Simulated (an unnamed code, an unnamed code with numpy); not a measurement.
# SnO2: band edges, effective masses and transport, part 2 of 3

Wanted: the gap, valleys, effective masses and constant-relaxation-time transport of SnO2.

unnamed code; DFT PBEsol, scalar-relativistic, plane waves, PAW; PAW set soft_1.

So far, gap on the ground-state mesh (eV): step 2 (a first look on a coarse mesh) 0.504; step 3 (relaxing the structure) 0.847; step 4 (tighter thresholds) 0.848. The relaxed cell has a = 5.111 Å (conventional setting).

### Step 5. Bands over the whole zone

A mesh of 8×8×8 points at fixed density shows where the extrema lie and feeds the interpolation.

Contents of input.yaml:

```yaml
crystal:
  lattice:
    - [5.1113836226, 0.0, 0.0]
    - [0.0, 5.1113836226, 0.0]
    - [0.0, 0.0, 5.1113836226]
  atoms:
    - { symbol: Sn, position: [0.0, 0.5, 0.5] }
    - { symbol: Sn, position: [0.5, 0.5, 0.0] }
    - { symbol: Sn, position: [0.5, 0.0, 0.5] }
    - { symbol: Sn, position: [0.0, 0.0, 0.0] }
    - { symbol: O, position: [0.3392841861, 0.1607158139, 0.8392841861] }
    - { symbol: O, position: [0.1607158139, 0.8392841861, 0.3392841861] }
    - { symbol: O, position: [0.8392841861, 0.3392841861, 0.1607158139] }
    - { symbol: O, position: [0.6607158139, 0.6607158139, 0.6607158139] }
    - { symbol: O, position: [0.3392841861, 0.3392841861, 0.3392841861] }
    - { symbol: O, position: [0.1607158139, 0.6607158139, 0.8392841861] }
    - { symbol: O, position: [0.8392841861, 0.1607158139, 0.6607158139] }
    - { symbol: O, position: [0.6607158139, 0.8392841861, 0.1607158139] }
kpoints:
  mp_grid: { grid: [6, 6, 6] }
  band_path:
    path:
      - [[0.0, 0.0, 0.0], [0.0, 0.5, 0.0], [0.5, 0.5, 0.0], [0.0, 0.0, 0.0], [0.5, 0.5, 0.5], [0.0, 0.5, 0.0]]
      - [[0.5, 0.5, 0.5], [0.5, 0.5, 0.0], [0.5, 0.0, 0.0]]
    npoints: 8
hamiltonian:
  xc: pbesol
  pseudopotentials: { kind: paw, paw: { folder: soft_1 }, xc_functional: pbe }
scf:
  occupations: { method: gaussian, width: 0.01 }
  n_extra_bands: 18
output:
  eigenvalues: true
  boltztrap: { nscf_kmesh: [8, 8, 8] }
basis:
  ecutwfc: 600.0
checkpoint:
  read: start.run
  write: ck
  compress: false
  write_wavefunctions: false
  write_every: 100000
```

Started as:

```sh
dft run input.yaml --threads 8 --pin off --max-ram 16384MiB --backend cpu --events-out ev --progress --plain --runs-dir out
```

Numbers of over 12 decimals in the logs are rounded to 6 here.

Output:

```text
Warning: checkpoint.read: basis.xc_grid differs: saved 2, current 1 (points along each axis for each point of the dense box; where the key is left out runs that use forces, runs that use the stress, dielectric runs by a finite field, finite-displacement phonons, runs of phonons.displacement_patterns under a GGA or a meta-GGA, phonons by method: dfpt, dielectric runs by the response, runs on support functions, runs on [...]
[...]
Crystal: 12 atoms, lattice volume = 133.541 Å³
Basis set: ecut = 600 eV, 4457 PW (Γ)
Bands: 70, of which v1, the nominal top of the filled ones, is band 52 counted from 1 (51 counted from 0)
Symmetry: 24 space group operations
[...]
k-points: 24 of 216
[...]
SCF iter   6: F=-28285.523651 eV  HF=-28285.523651 eV  |F-HF|=7.28e-12  |Δ(HF+E_count)|=  1.46e-11  Δρ=4.12e-8  dr2=1.89e-12  ethr=1.00e-12  ⟨swp⟩=1.0  Hψ=3456  notcnv=0
SCF 1 converged in 6 iterations: F = -28285.523651 eV  dr2 = 1.89e-12
[...]
NSCF: frozen V_eff on 58 k-points
[...]
SCF converged after 6 iterations
Free energy (F): -28285.523651 eV
[...]
Internal energy: -28285.523651 eV  (E = F + TS)
E sigma→0 (E₀):  -28285.523651 eV
Fermi energy:    10.982206 eV
[...]
--- Band table (eV; the first three rows and the last of 24) ---
  k-point 0: bands = [... 48 lower, 10.2663, 10.4773, 10.4773, 10.4773, 11.4060, 16.6170, 16.6170, 16.6170, ... 14 higher]
  k-point 1: bands = [... 48 lower, 10.1461, 10.3562, 10.4401, 10.4975, 12.1743, 16.1695, 16.2503, 16.4649, ... 14 higher]
  k-point 2: bands = [... 48 lower, 9.9320, 10.2851, 10.4836, 10.5350, 13.3559, 15.4718, 15.6640, 16.0579, ... 14 higher]
  k-point 23: bands = [... 48 lower, 9.9030, 9.9030, 9.9030, 9.9030, 15.8666, 15.8666, 15.8666, 15.8666, ... 14 higher]
```

It took 13 s on 8 threads of Arm Neoverse V1, shared host; peak memory 1.1 GiB; 1.7 min of CPU time.

Numbers from this step:

```
free energy : -28285.5237 eV
```

The electronic bands at the labelled points (eV, zero at the Fermi level of the run; v1 is the highest filled band, c1 the lowest empty one):

```csv
point,v4,v3,v2,v1,c1,c2,c3,c4
Γ,-0.72,-0.51,-0.51,-0.51,0.42,5.63,5.63,5.63
X,-0.90,-0.90,-0.44,-0.44,3.51,3.51,4.68,4.68
M,-0.75,-0.75,-0.75,-0.75,4.37,4.37,4.37,4.37
Γ,-0.72,-0.51,-0.51,-0.51,0.42,5.63,5.63,5.63
R,-1.08,-1.08,-1.08,-1.08,4.88,4.88,4.88,4.88
X,-0.90,-0.90,-0.44,-0.44,3.51,3.51,4.68,4.68
jump to R,-1.08,-1.08,-1.08,-1.08,4.88,4.88,4.88,4.88
M,-0.75,-0.75,-0.75,-0.75,4.37,4.37,4.37,4.37
X1,-0.90,-0.90,-0.44,-0.44,3.51,3.51,4.68,4.68
```

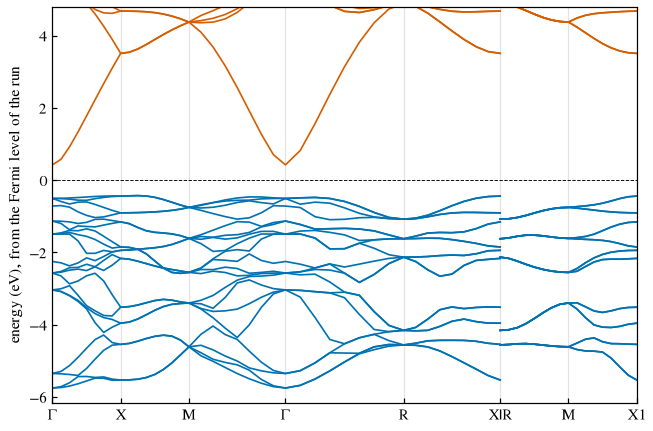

Electronic bands along the path; lines of filled and empty bands in two colours.

The path shows an indirect gap of 0.85 eV (valence top between X and M, conduction bottom at Γ). The least direct gap is 0.93 eV.

### Step 6. Locating the extrema

An extremum need not lie on a mesh point. Small steps around each candidate give slope and curvature, and a Newton step moves towards the true extremum.

input.yaml, the sections that differ from step 5:

```yaml
kpoints:
  mp_grid: { grid: [6, 6, 6] }
output:
  eigenvalues: true
  eigenstates:
    kpoints:
      - [0.0, 0.125, 0.375]
      - [0.0625, 0.125, 0.375]
      - [0.0, 0.1875, 0.375]
      - [0.0, 0.125, 0.4375]
      - [0.044194174, 0.169194174, 0.375]
      - [0.044194174, 0.080805826, 0.375]
      - [0.044194174, 0.125, 0.419194174]
      - [0.044194174, 0.125, 0.330805826]
      - [0.0, 0.169194174, 0.419194174]
      - [0.0, 0.169194174, 0.330805826]
      - [-0.0625, 0.125, 0.375]
      - [0.0, 0.0625, 0.375]
      - [0.0, 0.125, 0.3125]
      - [-0.044194174, 0.080805826, 0.375]
      - [-0.044194174, 0.169194174, 0.375]
      - [-0.044194174, 0.125, 0.330805826]
      - [-0.044194174, 0.125, 0.419194174]
      - [0.0, 0.080805826, 0.330805826]
      - [0.0, 0.080805826, 0.419194174]
# crystal, hamiltonian, scf, basis, checkpoint: as in step 5
```

Output:

```text
[...]
Crystal: 12 atoms, lattice volume = 133.541 Å³
Basis set: ecut = 600 eV, 4457 PW (Γ)
Bands: 70, of which v1, the nominal top of the filled ones, is band 52 counted from 1 (51 counted from 0)
Symmetry: 24 space group operations
[...]
k-points: 24 of 216
[...]
SCF iter   6: F=-28285.523651 eV  HF=-28285.523651 eV  |F-HF|=7.28e-12  |Δ(HF+E_count)|=  1.46e-11  Δρ=4.12e-8  dr2=1.89e-12  ethr=1.00e-12  ⟨swp⟩=1.0  Hψ=3456  notcnv=0
SCF 1 converged in 6 iterations: F = -28285.523651 eV  dr2 = 1.89e-12
[...]
SCF converged after 6 iterations
Free energy (F): -28285.523651 eV
[...]
Internal energy: -28285.523651 eV  (E = F + TS)
E sigma→0 (E₀):  -28285.523651 eV
Fermi energy:    10.982206 eV
[...]
--- Band table (eV; the first three rows and the last of 24) ---
  k-point 0: bands = [... 48 lower, 10.2663, 10.4773, 10.4773, 10.4773, 11.4060, 16.6170, 16.6170, 16.6170, ... 14 higher]
  k-point 1: bands = [... 48 lower, 10.1461, 10.3562, 10.4401, 10.4975, 12.1743, 16.1695, 16.2503, 16.4649, ... 14 higher]
  k-point 2: bands = [... 48 lower, 9.9320, 10.2851, 10.4836, 10.5350, 13.3559, 15.4718, 15.6640, 16.0579, ... 14 higher]
  k-point 23: bands = [... 48 lower, 9.9030, 9.9030, 9.9030, 9.9030, 15.8666, 15.8666, 15.8666, 15.8666, ... 14 higher]
```

It took 7 s on 8 threads; peak memory 1 GiB.

### Step 7. Locating the extrema

input.yaml, the sections that differ from step 6:

```yaml
output:
  eigenvalues: true
  eigenstates:
    kpoints:
      - [0.0, 0.128087698, 0.390625815]
      - [0.020833333, 0.128087698, 0.390625815]
      - [0.0, 0.148921031, 0.390625815]
      - [0.0, 0.128087698, 0.411459148]
      - [0.014731391, 0.142819089, 0.390625815]
      - [0.014731391, 0.113356306, 0.390625815]
      - [0.014731391, 0.128087698, 0.405357206]
      - [0.014731391, 0.128087698, 0.375894423]
      - [0.0, 0.142819089, 0.405357206]
      - [0.0, 0.142819089, 0.375894423]
      - [-0.020833333, 0.128087698, 0.390625815]
      - [0.0, 0.107254364, 0.390625815]
      - [0.0, 0.128087698, 0.369792481]
      - [-0.014731391, 0.113356306, 0.390625815]
      - [-0.014731391, 0.142819089, 0.390625815]
      - [-0.014731391, 0.128087698, 0.375894423]
      - [-0.014731391, 0.128087698, 0.405357206]
      - [0.0, 0.113356306, 0.375894423]
      - [0.0, 0.113356306, 0.405357206]
# crystal, kpoints, hamiltonian, scf, basis, checkpoint: as in step 6
```

Output:

```text
[...]
Crystal: 12 atoms, lattice volume = 133.541 Å³
Basis set: ecut = 600 eV, 4457 PW (Γ)
Bands: 70, of which v1, the nominal top of the filled ones, is band 52 counted from 1 (51 counted from 0)
Symmetry: 24 space group operations
[...]
k-points: 24 of 216
[...]
--- Band table (eV; the first three rows and the last of 24) ---
  k-point 0: bands = [... 48 lower, 10.2663, 10.4773, 10.4773, 10.4773, 11.4060, 16.6170, 16.6170, 16.6170, ... 14 higher]
  k-point 1: bands = [... 48 lower, 10.1461, 10.3562, 10.4401, 10.4975, 12.1743, 16.1695, 16.2503, 16.4649, ... 14 higher]
  k-point 2: bands = [... 48 lower, 9.9320, 10.2851, 10.4836, 10.5350, 13.3559, 15.4718, 15.6640, 16.0579, ... 14 higher]
  k-point 23: bands = [... 48 lower, 9.9030, 9.9030, 9.9030, 9.9030, 15.8666, 15.8666, 15.8666, 15.8666, ... 14 higher]
[key lines of the parts left out:]
SCF converged after 6 iterations
Free energy (F): -28285.523651 eV
Fermi energy:    10.982206 eV
```

Wall time 7.1 s (8 threads); peak memory 1 GiB; 51 s of CPU time.

### Step 8. Effective masses

Central differences along 13 directions give the curvature at each extremum. Two step lengths are used, which the caption names.

input.yaml, the sections that differ from step 7:

```yaml
output:
  eigenvalues: true
  eigenstates:
    kpoints:
      - [0.0, 0.0, 0.0]
      - [0.006508016, 0.0, 0.0]
      - [0.0, 0.006508016, 0.0]
      - [0.0, 0.0, 0.006508016]
      - [0.004601862, 0.004601862, 0.0]
      - [0.004601862, -0.004601862, 0.0]
      - [0.004601862, 0.0, 0.004601862]
      - [0.004601862, 0.0, -0.004601862]
      [... 98 more points cut here ...]
# crystal, kpoints, hamiltonian, scf, basis, checkpoint: as in step 7
```

Output:

```text
[...]
Crystal: 12 atoms, lattice volume = 133.541 Å³
Basis set: ecut = 600 eV, 4457 PW (Γ)
Bands: 70, of which v1, the nominal top of the filled ones, is band 52 counted from 1 (51 counted from 0)
Symmetry: 24 space group operations
[...]
k-points: 24 of 216
[...]
SCF iter   6: F=-28285.523651 eV  HF=-28285.523651 eV  |F-HF|=7.28e-12  |Δ(HF+E_count)|=  1.46e-11  Δρ=4.12e-8  dr2=1.89e-12  ethr=1.00e-12  ⟨swp⟩=1.0  Hψ=3456  notcnv=0
SCF 1 converged in 6 iterations: F = -28285.523651 eV  dr2 = 1.89e-12
[...]
SCF converged after 6 iterations
Free energy (F): -28285.523651 eV
[...]
Internal energy: -28285.523651 eV  (E = F + TS)
E sigma→0 (E₀):  -28285.523651 eV
Fermi energy:    10.982206 eV
[...]
--- Band table (eV; the first three rows and the last of 24) ---
  k-point 0: bands = [... 48 lower, 10.2663, 10.4773, 10.4773, 10.4773, 11.4060, 16.6170, 16.6170, 16.6170, ... 14 higher]
  k-point 1: bands = [... 48 lower, 10.1461, 10.3562, 10.4401, 10.4975, 12.1743, 16.1695, 16.2503, 16.4649, ... 14 higher]
  k-point 2: bands = [... 48 lower, 9.9320, 10.2851, 10.4836, 10.5350, 13.3559, 15.4718, 15.6640, 16.0579, ... 14 higher]
  k-point 23: bands = [... 48 lower, 9.9030, 9.9030, 9.9030, 9.9030, 15.8666, 15.8666, 15.8666, 15.8666, ... 14 higher]
```

Wall time 18 s (8 threads); peak memory 1.3 GiB; 2.2 min of CPU time.

This step gave:

- gap: 0.8412 eV
- least direct gap at the extrema: 0.9286 eV

Principal masses from central differences at 0.008 and 0.03 1/Å; none where several bands meet, where no mass tensor could be fitted or where the gap at the point is too small for a parabola. Band extrema:

```csv
band,point,k1,k2,k3,valleys in the zone,degeneracy,E - E_VBM (eV),direct gap there (eV),m1 (m_e),m2 (m_e),m3 (m_e),DOS mass of one valley (m_e),conductivity mass (m_e),non-parabolicity (1/eV)
conduction,Γ,0,0,0,1,1,0.8412,0.9286,0.131,0.131,0.131,0.131,0.131,-
valence,"(0,0.13,0.39)",0,0.131,0.3935,12,1,0,3.393,1.5,1.83,7.91,2.79,2.24,-
```

Cartesian directions of the cell. Directional masses, by row:

```csv
band,point,branch from the edge,offset from the edge (eV),m along 100 (m_e),m along 010 (m_e),m along 001 (m_e),m along 110 (m_e),m along 101 (m_e),m along 011 (m_e),m along 111 (m_e)
conduction,Γ,1,0,0.131,0.131,0.131,0.131,0.131,0.131,0.131
valence,"(0,0.13,0.39)",1,0,1.5,1.84,7.79,1.65,2.52,2.7,2.13
valence,"(0,0.13,0.39)",2,0.0408,1.01,2.51,5.43,1.44,1.7,3.09,1.83
```

The refined gap is 0.841 eV, 7 meV under the value on the ground-state mesh, which misses an extremum.

### Step 9. Transport from the interpolated bands

Boltzmann transport with one relaxation time: doping only moves the chemical potential, and τ drops out of the Seebeck and Hall coefficients.

This step: DFT PBEsol, scalar-relativistic, plane waves, PAW; PAW set soft_1 (unnamed code with numpy post-processing).

This step gave:

* hole density-of-states mass at 300 K: 15.5 m_e, all valleys
* electron density-of-states mass at 300 K: 0.15 m_e, all valleys; rough where light
* gap used: 0.8412 eV

(Part 2 of 3 ends here.)

[Launcher and loader lines and one remark on files are left out of these logs.]

[Logs are printed without paths, hosts, clocks, repeated set-up lines and the standing remarks that a program may print on its own settings, such as how far it seeks lower states.]

[Hosts, paths, dates, database ids (printed as entryN), source tags and the programs' standing remarks are cut or masked in the printed files.]
